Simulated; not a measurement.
# Vibrational modes of BN

BN (space group R3m, No. 160), with a = 2.489 Å and c = 9.672 Å. The arrows show how the atoms move in two of the vibrations at the zone centre; half a period later all arrows turn round. Modes computed with LDA by linear response (a plane-wave cutoff of 420 eV and 12 × 12 × 12 k-points), at the computed lattice constants.

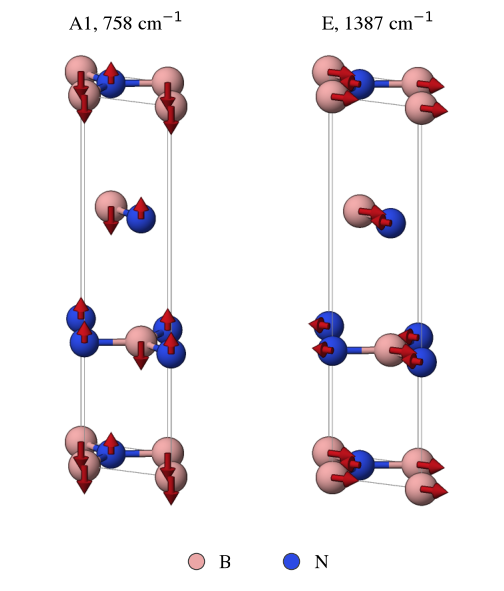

- The A1 mode at 758 cm⁻¹: the B and N atoms move against each other, B 1.3 times as far as N, the inverse of their mass ratio. It absorbs infrared light.
- The E mode at 1387 cm⁻¹ is twofold, so the motion can also point elsewhere; in it the B and N atoms move against each other, B 1.3 times as far as N, the inverse of their mass ratio.
- The electric field that a polar vibration sets up near the zone centre splits off a longitudinal mode at a higher frequency, which isn't drawn here.

Cost of the run (DFPT phonons, LDA, BN, 2 atoms, k-mesh 12×12×12, cutoff 420 eV): 19 s of wall time on 2 threads of Arm Neoverse V2, shared host.
